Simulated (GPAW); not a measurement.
Consider NbPS (Immm).

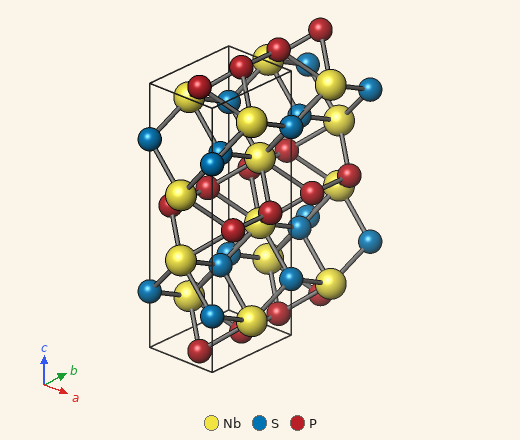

The structure (niobium yellow, sulfur blue, phosphorus red). 1×2×1 conventional cells are drawn. Some periodic images of atoms are drawn too.

```xyz
6
Lattice="-1.7190 2.3625 5.9400 1.7190 -2.3625 5.9400 1.7190 2.3625 -5.9400" Properties=species:S:1:pos:R:3 pbc="T T T"
Nb    0.0000    2.3625    1.4636
Nb    1.7190    0.0000    4.4764
S     0.0000    0.0000    2.5186
S     0.0000    0.0000    9.3614
P     0.0000    1.2521    5.9400
P     1.7190    1.1104    0.0000
```

Absorber: atom 5, with 1 P at 2.22 Å, 1 P at 2.50 Å and 4 Nb at 2.58 Å (6-fold, site symmetry m2m). Method: GPAW, LDA, excited-electron core hole (neutral cell), 24-atom cell with 6.6 Å between holes, 4×3×3 k points, dipole transitions, Gaussian full width 0.9 eV up to 4 eV, rising linearly to 3.5 eV at 25 eV.

**Question.** Predict the near-edge structure at the P K edge.

Main maxima up to 24 eV above the zero (height): 2.7 eV (1.93), 3.9 eV (1.92), 7.3 eV (0.99), 9.8 eV (1.00) and 19.1 eV (0.89). A K edge sees empty p states on the absorber. The total-energy difference is 2147.25 eV. One term is added: -15.84 eV, since the hole is spin-paired here and a spin-polarised one costs that much less in the free atom (computed apart). The photon energy is then 2131.41 eV. The functional leaves an error in such absolute values: in the free atom LDA prices this hole 8.5 eV below PBE (computed apart), and PBE is itself good to a few eV.

The P K spectrum (energy from the lowest empty level; intensity scaled to a mean of 1 over the first 20 eV; polarised curves are means over the symmetry-equivalent atoms):

```
E (eV)  isotropic  ε ∥ x  ε ∥ y  ε ∥ z
  -2.0       0.00   0.00   0.00   0.00
  -0.5       0.12   0.07   0.22   0.09
   1.0       0.98   0.71   1.21   1.02
   2.5       1.91   1.99   1.93   1.80
   4.0       1.90   1.79   2.62   1.29
   5.5       0.73   0.58   1.27   0.34
   7.0       0.98   0.66   1.75   0.54
   8.5       0.88   0.84   0.85   0.96
  10.0       0.99   1.22   0.51   1.24
  11.5       0.86   1.02   0.49   1.07
  13.0       0.73   0.86   0.46   0.86
  14.5       0.71   0.74   0.67   0.71
  16.0       0.76   0.77   0.86   0.65
  17.5       0.82   0.69   1.07   0.69
  19.0       0.89   0.73   1.12   0.83
  20.5       0.83   0.73   0.91   0.84
  22.0       0.76   0.74   0.77   0.78
  23.5       0.74   0.73   0.73   0.75
  25.0       0.74   0.78   0.68   0.75
  26.5       0.77   0.89   0.65   0.78
  28.0       0.82   0.92   0.69   0.84
  29.5       0.80   0.82   0.69   0.89
  31.0       0.72   0.72   0.61   0.83
```

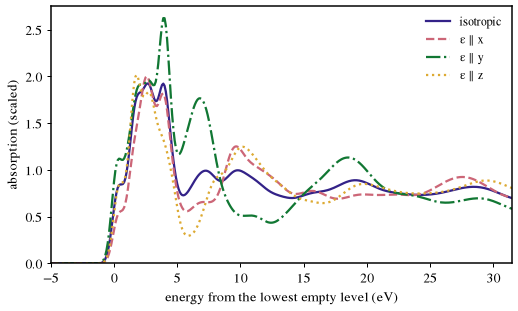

The P K edge.

The unit cell's mesh shows no gap over 0.35 eV. That is right for a metallic compound; for a small-gap or correlated insulator it would be the fault of the functional or of the assumed magnetic order, and the hole would be screened too well. The mesh is coarse (0.33 Å⁻¹ between points), so small maxima may be mesh ripples. Lifetime broadening is put in by hand, and intensities beyond about 20 eV depend on it and on the partial waves; weight that the partial waves miss at high energy is lost. The structure is a published determination, not relaxed.

Wall times of the underlying runs (GPAW, LDA, NbPS, cutoff 430 eV), all on 4 MPI ranks of Arm Neoverse V2, shared host:

| run | atoms | k-mesh | spectrum's k-mesh | empty bands | core hole | wall time |
| --- | --- | --- | --- | --- | --- | --- |
| SCF | 6 | 9×9×9 | – | – | – | 63 s |
| core-level spectrum | 24 | 3×3×2 | 4×3×3 | 272 | XCH | 14 min |

[Banner, clock and machine lines of the logs are left out without a mark of their own.]

[Logs are printed without paths, hosts, clocks, repeated set-up lines and the standing remarks that a program may print on its own settings, such as how far it seeks lower states.]

[Hosts, paths, dates, database ids (printed as entryN), source tags and the programs' standing remarks are cut or masked in the printed files.]

[Lists of maxima count a maximum above −3 eV only where it reaches 4 % of the highest in the window and stands out from its surroundings by 2 % of it (1.5 % where it reaches 55 %); shoulders and weaker maxima are passed over, and of the rest the first, up to two pre-edge ones and the few strongest are named.]
